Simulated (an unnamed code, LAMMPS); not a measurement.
# Amorphous SiO2 (96 atoms): relaxation and levels of theory

Which bonds does the relaxation leave, and how do the Kohn-Sham gap, forces and pressure change with functional?

Calculated with the unnamed code: Kohn-Sham DFT, PBE, PAW (set soft_2), plane waves; cutoff 420 eV, Γ point, fermi-dirac smearing of 0.025 eV.

**The cell**

Density at the start: 1.90 g/cm³. The cell holds 96 atoms: 32 Si and 64 O. Cell: a = 11.889 Å, b = 11.889 Å, c = 11.889 Å, α = 90.0°, β = 90.0°, γ = 90.0°. 96 atoms (32 Si, 64 O) placed at random at 1.9 g/cm³, melted at 5000 K for 10 ps at fixed volume with the Vashishta potential (Vashishta, Kalia, Rino and Ebbsjo, Phys. Rev. B 41, 12197 (1990)). Quenched from 5000 K to 300 K at 50 K/ps and fixed volume, held 5 ps, then minimised at fixed cell.

The atoms were relaxed with PBE. The walk converged after 23 steps, with a largest force component of 0.0345 eV/Å; it began at an r.m.s. force component of 0.54 eV/Å. The energy fell by 33.8 meV an atom.

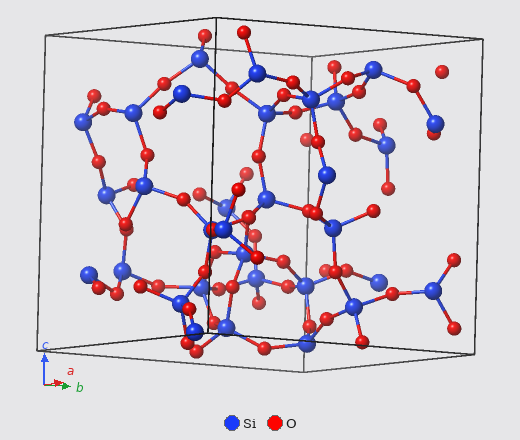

The relaxed cell. Bonds to atoms that aren't drawn are left out. Some periodic images of atoms are drawn too.

The input of the reference single point:

```yaml
crystal:
  lattice:
    - [11.8886, 0.0, 0.0]
    - [0.0, 11.8886, 0.0]
    - [0.0, 0.0, 11.8886]
  atoms:
    - { symbol: Si, position: [0.98674, 0.83918, 0.72035] }
    - { symbol: Si, position: [0.61892, 0.13917, 0.12387] }
    - { symbol: Si, position: [0.42046, 0.50001, 0.31846] }
    - { symbol: Si, position: [0.13016, 0.73039, 0.27172] }
    [... 90 atom lines left out ...]
    - { symbol: O, position: [0.07194, 0.14278, 0.81283] }
    - { symbol: O, position: [0.68208, 0.34502, 0.40711] }
kpoints:
  mp_grid: { grid: [1, 1, 1] }
hamiltonian:
  xc: pbe
scf:
  occupations: { method: fermi_dirac, width: 0.025 }
output:
  forces: true
  stress: true
  populations: true
  dos:
    method: { smearing: { sigma: 0.08 } }
    de: 0.05
    projected: { site_lists: { O: [O], Si: [Si] } }
  eigenvalues: true
  write_density: true
  write_potential: true
  volumetric_format: npy
```

**Bonds after relaxation**

Bonds by pair of elements; cutoffs follow the first minimum of g(r), held within bounds set by covalent radii, and pairs that aren't listed don't count as bonded:

```
pair A-B  cutoff (Å)  bonds  mean length (Å)  spread (Å)  shortest (Å)  B about A  A about B
    O-Si        2.08    127             1.64       0.017          1.53       1.98       3.97
```

How many atoms have how many bonded neighbours:

```
element  mean  1   2  3   4
      O  1.98  1  63  0   0
     Si  3.97  0   0  1  31
```

**Beside experiment**

**What experiment says.** A silica glass plate was measured by high-energy x-ray diffraction at 20 K and the Si-O distance was taken from the first PDF peak (“Polyhedral units and network connectivity in calcium aluminosilicate glasses from high-energy x-ray diffraction”, 2000, arxiv:cond-mat/0007490): nearest Si–O distance 1.61 Å; number of O about Si 4. The nearest silicon-silicon distance in amorphous silica was obtained by fitting a symmetric peak to the measured radial distribution (as quoted in “New insights into the origin of the first sharp diffraction peak in amorphous silica from an analysis of chemical and radial ordering”, 2024, arxiv:2403.10632): nearest Si–Si distance 3.08 Å; nearest O–O distance 2.63 Å. The mean Si-O-Si angle was obtained by reanalysing earlier high-energy photon diffraction data in combination with published neutron diffraction data on silica glass (“Bond angle distribution in amorphous germania and silica”, 1996, arxiv:chem-ph/9603004): Si–O–Si angle 148.3 °.

Calculation beside experiment:

```
              quantity  measured  this cell  difference                 method of the measurement
 nearest Si–O distance    1.61 Å     1.64 Å      +1.7 %         high-energy XRD, PDF Gaussian fit
nearest Si–Si distance    3.08 Å     3.07 Å      -0.3 %     diffraction, Gaussian radial peak fit
  nearest O–O distance    2.63 Å     2.67 Å      +1.5 %     diffraction, Gaussian radial peak fit
  number of O about Si         4       3.97      -0.8 %         high-energy XRD, PDF Gaussian fit
         Si–O–Si angle   148.3 °      142 °      -4.5 %  x-ray and neutron diffraction, model fit
```

The cell differs from the measured distances by up to 1.7 %, neighbour counts by up to 0.8 % and angles by up to 4.5 %. Distances of this cell are positions of the first main peak of g(r), or bond means where the peak is narrow; means over all bonds within a cutoff lie farther out for broad shells. The network comes from the model that made the cell; in DFT 2 of its 127 bonded pairs passed out of the cutoffs and 2 came within them. Our coordination numbers hang on a cutoff, and experiments count neighbours in their own ways.

**Levels of theory**

Single points at the relaxed geometry:

```
functional  k-mesh  Kohn-Sham gap (eV)  pressure (GPa)  r.m.s. force component (eV/Å)  SCF cycles     time
       PBE   1×1×1               4.617           -1.49                          0.007           8     40 s
     HSE06   1×1×1               6.342           -5.40                          0.206          16   11 min
    r2SCAN   1×1×1               5.289           -5.25                          0.176           9  1.7 min
    PBEsol   1×1×1               4.617           -3.37                          0.068           8     41 s
```

The gap is that between the highest filled and lowest empty Kohn-Sham level on the run's k-points. Cutoffs: 420 eV for PBE, HSE06 and PBEsol; 500 eV for r2SCAN. Times come from shared hosts and are rough.

**Findings**

By these cutoffs 98 % of O atoms have 2 and 97 % of Si atoms have 4 neighbours. The Kohn-Sham gap is 4.62 eV with PBE on the 1×1×1 mesh. On the 1×1×1 mesh HSE06 changes the gap by +1.72 eV against PBE. On the reference's mesh the gap changes with r2SCAN by +0.67 eV and PBEsol by under 0.01 eV. Against the reference the pressure changes with HSE06 by -3.9 GPa, r2SCAN by -3.8 GPa and PBEsol by -1.9 GPa; a negative change means a smaller volume than PBE would take.

Limits: All single points share the geometry relaxed with PBE. The density was set when the cell was made, as one point of a scan, and needn't be that of the real material. One sample; tail or defect levels can set the gap of a disordered cell. The quench rate of 50 K/ps is many orders above laboratory rates, so the cell is likely richer in defects and strain than a real sample. The network of bonds at the start is that of the classical potential that made the cell, and needn't be the one that DFT or experiment would give. In some runs the program notes that the exchange-correlation potential is rough where the density is thin, the exchange threshold is loose for the stress and the SCF threshold is loose for the stress.

Wall times in the study that this comes from, which may hold more runs than are used here (SiO2, 96 atoms), on shared hosts:

| program | run | level | k-mesh | cutoff | hardware | wall time |
| --- | --- | --- | --- | --- | --- | --- |
| unnamed code | SCF | PBE | 1×1×1 | 420 eV | 4 threads of Arm Neoverse N1 | 30 s |
| unnamed code | relaxation of atoms | PBE | 1×1×1 | 420 eV | 4 threads of Arm Neoverse N1 | 7.1 min |
| unnamed code | SCF and DOS | PBE | 1×1×1 | 420 eV | 4 threads of Arm Neoverse N1 | 40 s |
| unnamed code | SCF and DOS | HSE06 | 1×1×1 | 420 eV | 4 threads of Arm Neoverse N1 | 11 min |
| unnamed code | SCF and DOS | r2SCAN | 1×1×1 | 500 eV | 4 threads of Arm Neoverse N1 | 1.7 min |
| unnamed code | SCF and DOS | PBEsol | 1×1×1 | 420 eV | 4 threads of Arm Neoverse N1 | 41 s |

[Logs are printed without paths, hosts, clocks, repeated set-up lines and the standing remarks that a program may print on its own settings, such as how far it seeks lower states.]

[Hosts, paths, dates, database ids (printed as entryN), source tags and the programs' standing remarks are cut or masked in the printed files.]
